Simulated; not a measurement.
# Structure of ZnCdTe₂

ZnCdTe₂ in the trigonal space group R3m; a = 4.430 Å and c = 21.857 Å. This is the relaxed structure, by PBEsol.

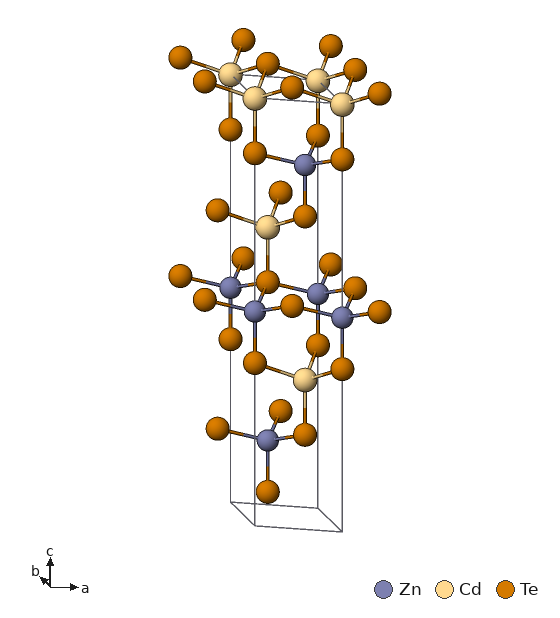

The frame is the conventional cell. Atoms beyond the cell are drawn where they complete the neighbours of those inside.

**How many Te atoms surround each Zn, and how are they arranged?** Four Te, at the corners of a tetrahedron, 2.63–2.68 Å away.

**By how many Te atoms is Cd surrounded, and in which shape?** Four Te, at the corners of a tetrahedron, 2.77–2.80 Å away.

Whether ZnCdTe₂ takes this structure at room conditions isn't tested here.

Run time: 98 s on 2 threads of Intel Xeon Platinum 8375C at 2.90GHz (Ice Lake), shared host (cell relaxation, PBEsol, ZnCdTe2, 4 atoms, k-mesh 9×9×9, cutoff 420 eV).
